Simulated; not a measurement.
# Band structure of NaC

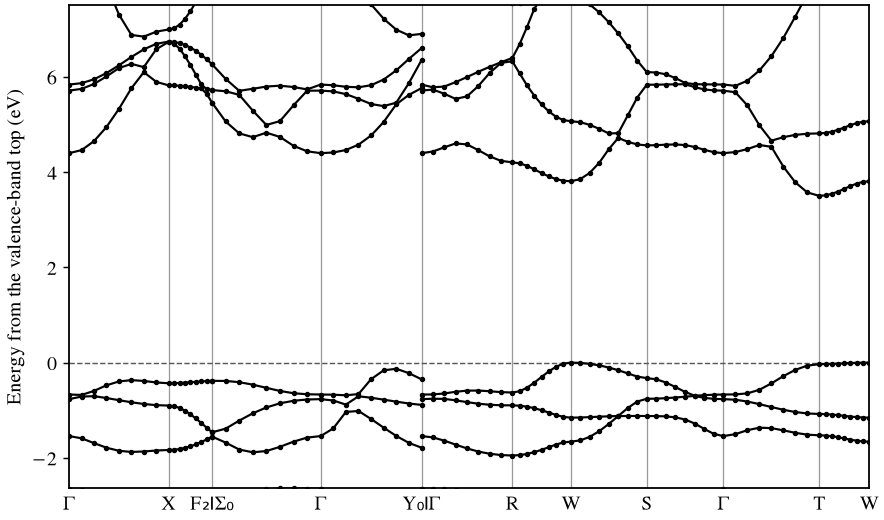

NaC in the orthorhombic space group Immm, with a = 4.174 Å, b = 5.431 Å and c = 6.371 Å. These bands were computed with PBE (a plane-wave cutoff of 420 eV and 8 × 8 × 8 k-points). Dots are the computed points. Zero is the top of the valence band.

On the lines shown, the highest filled state is at W, the lowest empty one at T. That makes an indirect gap of 3.50 eV. Vertical transitions start at 3.54 eV, at T. The top valence bands (3 of them) reach down to −2.0 eV. PBE as a rule gives too small a gap, so the measured one is probably larger.

| point | highest filled (eV) | lowest empty (eV) | difference (eV) |
| --- | --- | --- | --- |
| Γ | −0.67 | 4.40 | 5.07 |
| X | −0.43 | 5.82 | 6.26 |
| F₂ | −0.38 | 5.46 | 5.84 |
| Σ₀ | −0.38 | 5.46 | 5.84 |
| Y₀ | −0.35 | 5.77 | 6.12 |
| R | −0.63 | 4.21 | 4.83 |
| W | 0.00 | 3.81 | 3.81 |
| S | −0.33 | 4.56 | 4.89 |
| T | −0.03 | 3.50 | 3.54 |

Wall times of the underlying runs (PBE, NaC, 4 atoms, k-mesh 8×8×8, cutoff 420 eV), all on 2 threads of Arm Neoverse V2, shared host:

| run | dense mesh | wall time |
| --- | --- | --- |
| cell relaxation | – | 10 s |
| SCF, dense-mesh levels and bands, from a saved state | 12×12×12 | 8.3 s |
